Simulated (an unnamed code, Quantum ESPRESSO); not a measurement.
# H (I4/mmm): third-order response

Aim: Raman and infrared lines of H (I4/mmm).

Method: DFT LDA, scalar-relativistic, plane waves, PseudoDojo norm-conserving pseudopotentials, in Quantum ESPRESSO 8.0 development, patched.

## 1. Starting point

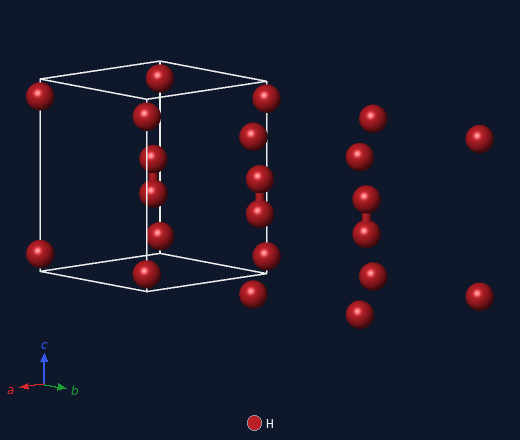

The starting structure, seen from a free direction (hydrogen red). 1×3×1 cells are drawn. This picture shows the conventional cell, with its axes. Bonds to atoms that aren't drawn are left out. Some periodic images of atoms are drawn too.

## 2. A first look

Before anything dear is run, a loose run with smearing shows whether this is a metal and how far the cell is from rest.

File probe.in:

```
&CONTROL
  calculation = 'scf'
  prefix      = 'x'
  outdir      = './tmp'
  pseudo_dir  = './pseudo'
  tprnfor     = .true.
  tstress     = .true.
  verbosity   = 'high'
/
&SYSTEM
  ibrav       = 0
  nat         = 2
  ntyp        = 1
  ecutwfc     = 74.0
  occupations = 'smearing'
  smearing    = 'gaussian'
  degauss     = 0.01
/
&ELECTRONS
  conv_thr         = 1.0d-07
  mixing_beta      = 0.7
  electron_maxstep = 100
/
ATOMIC_SPECIES
 H       1.0080  H.upf
CELL_PARAMETERS angstrom
    -1.691534470    1.691534470    2.058473990
     1.691534470   -1.691534470    2.058473990
     1.691534470    1.691534470   -2.058473990
ATOMIC_POSITIONS crystal
 H      0.909862290   0.909862290   0.000000000
 H      0.090137710   0.090137710   0.000000000
K_POINTS automatic
 8 8 8 0 0 0
```

Run with:

```bash
$ OMP_NUM_THREADS=1 mpirun -n 4 pw.x -nk 4 -in probe.in > probe.out
```

Log:

```text
[banners, grids, parts of the stress and lines that vanish by symmetry left out]
Program PWSCF v.8.0dev
     Message from routine setup:
     using ibrav=0 with symmetry is DISCOURAGED, use correct ibrav instead
[...]
kinetic-energy cutoff     =      74.0000  Ry
     charge density cutoff     =     296.0000  Ry
     scf convergence threshold =      1.0E-07
[...]
Exchange-correlation= SLA-PW-NOGX-NOGC
                           (   1   4   0   0   0   0   0)
[...]
16 Sym. Ops., with inversion, found
[...]
(     0          1          0      )
                  (     0          0          1      )
[...]
( -0.0000000  1.0000000 -0.0000000 )
                  ( -0.0000000 -0.0000000  1.0000000 )
[...]
(     1          0          0      )
                  (    -1         -1         -1      )
[...]
( -0.0000000  0.0000000 -1.0000000 )
[...]
(    -1         -1         -1      )
                  (     0          1          0      )
[...]
( -1.0000000 -0.0000000  0.0000000 )
                  (  0.0000000  0.0000000 -1.0000000 )
[...]
number of k points=    59  Gaussian smearing, width (Ry)=  0.0100
[...]
End of self-consistent calculation
[...]
the Fermi energy is    -4.5565 ev
!    total energy              =      -2.28029613 Ry
[...]
convergence has been achieved in   4 iterations
[...]
atom    1 type  1   force =    -0.00000000    0.00000000   -0.03566148
     atom    2 type  1   force =     0.00000000   -0.00000000    0.03566148
[...]
Total force =     0.050433     Total SCF correction =     0.000072
[...]
total   stress  (Ry/bohr**3)                   (kbar)     P=        8.33
[...]
XML data file, charge density, pseudopotentials, collected wavefunctions

   JOB DONE.
```

The job ended after 2.9 s (4 MPI ranks of Arm Neoverse N1, shared host).

This step gave:

```yaml
volume_per_atom: 11.78 Å³
pressure: 0.8333 GPa
gap_on_the_k_mesh: 8.312 eV
```

A gap of 8.3 eV opens on this mesh, so the crystal is taken as an insulator; the start stands at 0.83 GPa.

## 3. Relaxing the cell and atoms

The harmonic expansion starts where the forces on the atoms vanish, and stress shifts the frequencies, so cell and atoms are relaxed with tight thresholds.

File relax.in:

```
&CONTROL
  calculation   = 'vc-relax'
  prefix        = 'x'
  outdir        = './tmp'
  pseudo_dir    = './pseudo'
  tprnfor       = .true.
  tstress       = .true.
  forc_conv_thr = 2.0d-05
  etot_conv_thr = 1.0d-07
  nstep         = 40
/
&SYSTEM
  ibrav       = 0
  nat         = 2
  ntyp        = 1
  ecutwfc     = 74.0
  occupations = 'fixed'
  nbnd        = 3
/
&ELECTRONS
  conv_thr         = 1.0d-11
  mixing_beta      = 0.7
  electron_maxstep = 100
/
&IONS
/
&CELL
  press_conv_thr = 0.2
/
ATOMIC_SPECIES
 H       1.0080  H.upf
CELL_PARAMETERS angstrom
    -1.691534470    1.691534470    2.058473990
     1.691534470   -1.691534470    2.058473990
     1.691534470    1.691534470   -2.058473990
ATOMIC_POSITIONS crystal
 H      0.909862290   0.909862290   0.000000000
 H      0.090137710   0.090137710   0.000000000
K_POINTS automatic
 10 10 10 0 0 0
```

Run with:

```bash
$ OMP_NUM_THREADS=1 mpirun -n 4 pw.x -nk 4 -in relax.in > relax.out
```

Log:

```text
[banners, grids, parts of the stress and lines that vanish by symmetry left out]
[banner, memory and clock lines left out]
Program PWSCF v.8.0dev

[...]
kinetic-energy cutoff     =      74.0000  Ry
     charge density cutoff     =     296.0000  Ry
     scf convergence threshold =      1.0E-11
[...]
energy convergence thresh.=      1.0E-07
     force convergence thresh. =      2.0E-05
     press convergence thresh. =      2.0E-01
     Exchange-correlation= SLA-PW-NOGX-NOGC
                           (   1   4   0   0   0   0   0)
[...]
16 Sym. Ops., with inversion, found
[...]
number of k points=   102
[...]
End of self-consistent calculation
[...]
highest occupied, lowest unoccupied level (ev):    -7.8360    0.4749
!    total energy              =      -2.28029617 Ry
[...]
convergence has been achieved in   6 iterations
[...]
atom    1 type  1   force =     0.00000000    0.00000000   -0.03572298
     atom    2 type  1   force =    -0.00000000   -0.00000000    0.03572298
     Total force =     0.050520     Total SCF correction =     0.000000
[...]
total   stress  (Ry/bohr**3)                   (kbar)     P=        8.26
[...]
number of bfgs steps    =   0
[...]
CELL_PARAMETERS (angstrom)
[...]
ATOMIC_POSITIONS (crystal)
H                0.9052705910        0.9052705910       -0.0000000000
H                0.0947294090        0.0947294090       -0.0000000000
[...]
New effective cutoffs (rho, wfc):  296.32   74.18
[...]
End of self-consistent calculation
[...]
highest occupied, lowest unoccupied level (ev):    -7.5585    0.3097
!    total energy              =      -2.28087279 Ry
[...]
convergence has been achieved in   5 iterations
[...]
atom    1 type  1   force =     0.00000000    0.00000000    0.01841645
     atom    2 type  1   force =    -0.00000000   -0.00000000   -0.01841645
     Total force =     0.026045     Total SCF correction =     0.000001
[...]
total   stress  (Ry/bohr**3)                   (kbar)     P=      -15.95
[...]
number of bfgs steps    =   1
[...]
CELL_PARAMETERS (angstrom)
[...]
ATOMIC_POSITIONS (crystal)
H                0.9067704536        0.9067704536       -0.0000000000
H                0.0932295464        0.0932295464       -0.0000000000
[...]
New effective cutoffs (rho, wfc):  296.84   74.31
[...]
End of self-consistent calculation
[...]
highest occupied, lowest unoccupied level (ev):    -7.6423    0.3720
!    total energy              =      -2.28119537 Ry
[...]
convergence has been achieved in   5 iterations
[...]
atom    1 type  1   force =    -0.00000000   -0.00000000    0.00103086
     atom    2 type  1   force =     0.00000000    0.00000000   -0.00103086
     Total force =     0.001458     Total SCF correction =     0.000000
[...]
total   stress  (Ry/bohr**3)                   (kbar)     P=       -7.90
[...]
number of bfgs steps    =   2
[...]
CELL_PARAMETERS (angstrom)
[...]
ATOMIC_POSITIONS (crystal)
[...]
New effective cutoffs (rho, wfc):  297.74   74.54
[...]
End of self-consistent calculation
[...]
highest occupied, lowest unoccupied level (ev):    -7.6417    0.3847
!    total energy              =      -2.28123111 Ry
[...]
atom    1 type  1   force =     0.00000000    0.00000000    0.00055712
     atom    2 type  1   force =    -0.00000000   -0.00000000   -0.00055712
     Total force =     0.000788     Total SCF correction =     0.000000
[...]
total   stress  (Ry/bohr**3)                   (kbar)     P=       -0.51
[...]
number of bfgs steps    =  26
[...]
highest occupied, lowest unoccupied level (ev):    -6.1321    1.0664
!    total energy              =      -2.28351746 Ry
[...]
convergence has been achieved in   4 iterations
[...]
atom    1 type  1   force =     0.00000000    0.00000000    0.00043648
     atom    2 type  1   force =    -0.00000000   -0.00000000   -0.00043648
     Total force =     0.000617     Total SCF correction =     0.000000
[...]
total   stress  (Ry/bohr**3)                   (kbar)     P=       -0.40
[...]
number of bfgs steps    =  27
[...]
highest occupied, lowest unoccupied level (ev):    -6.1265    1.0670
!    total energy              =      -2.28351764 Ry
[...]
convergence has been achieved in   4 iterations
[...]
atom    1 type  1   force =     0.00000000    0.00000000    0.00028516
     atom    2 type  1   force =    -0.00000000   -0.00000000   -0.00028516
     Total force =     0.000403     Total SCF correction =     0.000000
[...]
total   stress  (Ry/bohr**3)                   (kbar)     P=       -0.26
[...]
number of bfgs steps    =  28
[...]
New effective cutoffs (rho, wfc):  427.93  107.10
[...]
highest occupied, lowest unoccupied level (ev):    -6.1182    1.0680
!    total energy              =      -2.28351777 Ry
[...]
convergence has been achieved in   4 iterations
[...]
Total force =     0.000088     Total SCF correction =     0.000000
[...]
total   stress  (Ry/bohr**3)                   (kbar)     P=       -0.06
[...]
number of bfgs steps    =  29
[...]
CELL_PARAMETERS (angstrom)
[...]
ATOMIC_POSITIONS (crystal)
[...]
New effective cutoffs (rho, wfc):  427.88  107.09
[...]
End of self-consistent calculation
[...]
highest occupied, lowest unoccupied level (ev):    -6.1160    1.0682
!    total energy              =      -2.28351777 Ry
[...]
convergence has been achieved in   4 iterations
[...]
Total force =     0.000000     Total SCF correction =     0.000000
[...]
total   stress  (Ry/bohr**3)                   (kbar)     P=        0.00
[...]
bfgs converged in  31 scf cycles and  30 bfgs steps
[...]
End of BFGS Geometry Optimization
     Final enthalpy           =      -2.2835177740 Ry
     File ./tmp/x.bfgs deleted, as requested
[...]
CELL_PARAMETERS (angstrom)
[...]
ATOMIC_POSITIONS (crystal)
H                0.9001808384        0.9001808384        0.0000000000
H                0.0998191616        0.0998191616       -0.0000000000
[...]
Final scf calculation at the relaxed structure.
[...]
kinetic-energy cutoff     =      74.0000  Ry
     charge density cutoff     =     296.0000  Ry
     scf convergence threshold =      1.3E-13
[...]
press convergence thresh. =      2.0E-01
     Exchange-correlation= SLA-PW-NOGX-NOGC
                           (   1   4   0   0   0   0   0)
[...]
16 Sym. Ops., with inversion, found
[...]
number of k points=   102
[...]
End of self-consistent calculation
[...]
highest occupied, lowest unoccupied level (ev):    -6.1158    1.0683
!    total energy              =      -2.28349379 Ry
[...]
convergence has been achieved in   7 iterations
[...]
atom    1 type  1   force =    -0.00000000   -0.00000000   -0.00000752
     atom    2 type  1   force =     0.00000000    0.00000000    0.00000752
     Total force =     0.000011     Total SCF correction =     0.000000
[...]
total   stress  (Ry/bohr**3)                   (kbar)     P=       -0.30
[...]
XML data file, charge density, pseudopotentials, collected wavefunctions
```

It took 63 s on 4 MPI ranks; 4.2 min of CPU time.

Step by step (22 of 32):

| step | energy less that of the first step (eV) | largest force (eV/Å) | pressure (GPa) | volume (Å³) |
| --- | --- | --- | --- | --- |
| 1 | 0.0000 | 0.9185 | 0.83 | 23.56 |
| 2 | -0.0078 | 0.4735 | -1.59 | 23.66 |
| 4 | -0.0127 | 0.0390 | -0.67 | 23.43 |
| 5 | -0.0134 | 0.0835 | -0.60 | 23.27 |
| 7 | -0.0157 | 0.1687 | -0.44 | 22.70 |
| 8 | -0.0178 | 0.2192 | -0.34 | 22.20 |
| 10 | -0.0250 | 0.3585 | -0.01 | 20.39 |
| 11 | -0.0305 | 0.4601 | 0.34 | 18.86 |
| 13 | -0.0381 | 0.5646 | 1.35 | 15.62 |
| 14 | -0.0409 | 0.3711 | 1.04 | 15.18 |
| 16 | -0.0432 | 0.0105 | 0.00 | 15.26 |
| 17 | -0.0432 | 0.0177 | -0.03 | 15.27 |
| 19 | -0.0433 | 0.0309 | -0.07 | 15.28 |
| 20 | -0.0433 | 0.0377 | -0.09 | 15.28 |
| 22 | -0.0434 | 0.0516 | -0.14 | 15.30 |
| 23 | -0.0436 | 0.0564 | -0.15 | 15.30 |
| 25 | -0.0438 | 0.0386 | -0.12 | 15.30 |
| 26 | -0.0438 | 0.0243 | -0.08 | 15.29 |
| 28 | -0.0438 | 0.0112 | -0.04 | 15.27 |
| 29 | -0.0438 | 0.0073 | -0.03 | 15.26 |
| 31 | -0.0438 | 0.0000 | 0.00 | 15.25 |
| 32 | -0.0435 | 0.0002 | -0.03 | 15.25 |

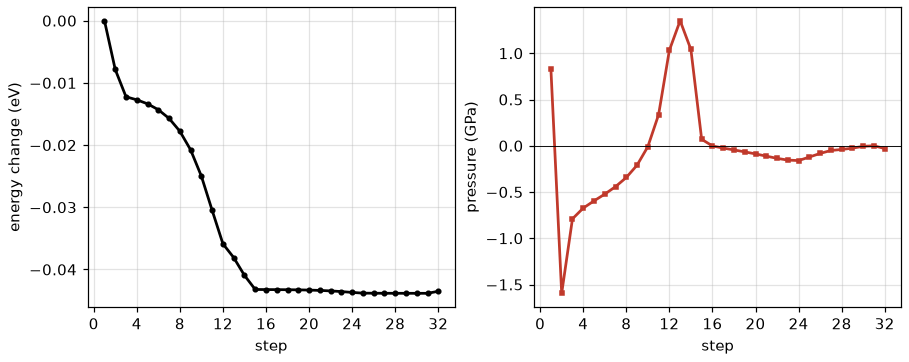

Energy and pressure along the relaxation.

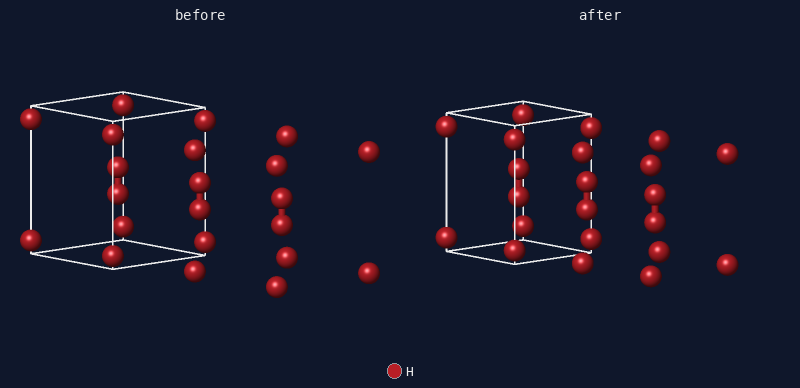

The structure before and after the relaxation, drawn at the same scale. Bonds to atoms that aren't drawn are left out.

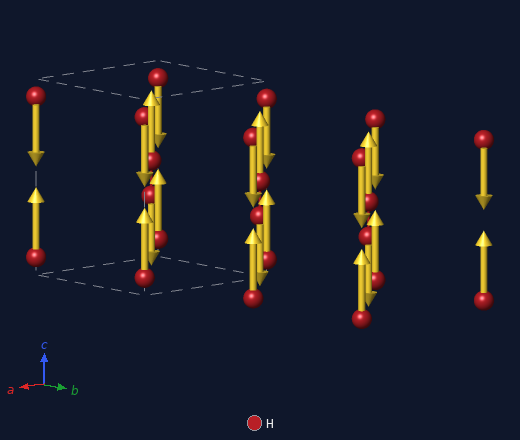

Displacements in the relaxation, exaggerated, measured against the changing cell; the longest in the cell stands for 0.04 Å. Bonds to atoms that aren't drawn are left out. 1×3×1 conventional cells are drawn. Some periodic images of atoms are drawn too.

| cell as run | before | after | change |
| --- | --- | --- | --- |
| a (Å) | 3.156 | 2.770 | -12.2 % |
| b (Å) | 3.156 | 2.770 | -12.2 % |
| c (Å) | 3.156 | 2.770 | -12.2 % |
| α (°) | 115.18 | 119.00 | +3.3 % |
| β (°) | 115.18 | 119.00 | +3.3 % |
| γ (°) | 98.58 | 91.74 | -6.9 % |
| volume (Å³/atom) | 11.78 | 7.62 | -35.3 % |

The atoms that moved most (Å, as changes of fractional coordinates times the final cell):

| atom | dx | dy | dz | length |
| --- | --- | --- | --- | --- |
| H1 | 0.000 | 0.000 | -0.037 | 0.037 |
| H2 | 0.000 | 0.000 | 0.037 | 0.037 |

The relaxed structure:

```
CELL_PARAMETERS angstrom
-1.40589 1.40589 1.92867
1.40589 -1.40589 1.92867
1.40589 1.40589 -1.92867
ATOMIC_POSITIONS crystal
H 0.90018 0.90018 0.00000
H 0.09982 0.09982 0.00000
```

The last row of the table of steps is pw.x's closing run on a basis chosen anew for the final cell, so its energy can jump.

Read from the output:

- volume per atom: 7.624 Å³
- pressure: -0.03 GPa
- gap on the k-mesh: 7.184 eV

The volume changes by -35.3 % from the cell with which this run began.

## 4. Self-consistent run for the response

Perturbation theory inherits every error of the wavefunctions, so the threshold is set near the limit of the arithmetic. With a gap, occupations are fixed, which also allows the response to an electric field.

File scf.in:

```
&CONTROL
  calculation = 'scf'
  prefix      = 'x'
  outdir      = './tmp'
  pseudo_dir  = './pseudo'
  tprnfor     = .true.
  tstress     = .true.
/
&SYSTEM
  ibrav       = 0
  nat         = 2
  ntyp        = 1
  ecutwfc     = 74.0
  occupations = 'fixed'
  nbnd        = 3
/
&ELECTRONS
  conv_thr         = 1.0d-12
  mixing_beta      = 0.7
  electron_maxstep = 100
/
ATOMIC_SPECIES
 H       1.0080  H.upf
CELL_PARAMETERS angstrom
    -1.405886566    1.405886566    1.928668408
     1.405886566   -1.405886566    1.928668408
     1.405886566    1.405886566   -1.928668408
ATOMIC_POSITIONS crystal
 H      0.900180838   0.900180838   0.000000000
 H      0.099819162   0.099819162   0.000000000
K_POINTS automatic
 12 12 12 0 0 0
```

Run with:

```bash
$ OMP_NUM_THREADS=1 mpirun -n 4 pw.x -nk 4 -in scf.in > scf.out
```

Log:

```text
[banners, grids, parts of the stress and lines that vanish by symmetry left out]
[banner, memory and clock lines left out]
Program PWSCF v.8.0dev

[...]
kinetic-energy cutoff     =      74.0000  Ry
     charge density cutoff     =     296.0000  Ry
     scf convergence threshold =      1.0E-12
[...]
Exchange-correlation= SLA-PW-NOGX-NOGC
                           (   1   4   0   0   0   0   0)
[...]
16 Sym. Ops., with inversion, found
[...]
number of k points=   163
[...]
End of self-consistent calculation
[...]
highest occupied, lowest unoccupied level (ev):    -6.1158    1.0683
!    total energy              =      -2.28349383 Ry
[...]
convergence has been achieved in   7 iterations
[...]
atom    1 type  1   force =    -0.00000000    0.00000000   -0.00000768
     atom    2 type  1   force =     0.00000000   -0.00000000    0.00000768
     Total force =     0.000011     Total SCF correction =     0.000000
[...]
total   stress  (Ry/bohr**3)                   (kbar)     P=       -0.30
[...]
XML data file, charge density, pseudopotentials, collected wavefunctions
```

Run time: 3.8 s. Hardware: 4 MPI ranks.

The cell stands at -0.03 GPa, close enough for phonons.

(Part 1 of 3 ends here.)

[Host names and launcher messages were left out of these logs when they were recorded.]

[Logs are printed without paths, hosts, clocks, repeated set-up lines and the standing remarks that a program may print on its own settings, such as how far it seeks lower states.]

[Hosts, paths, dates, database ids (printed as entryN), source tags and the programs' standing remarks are cut or masked in the printed files.]
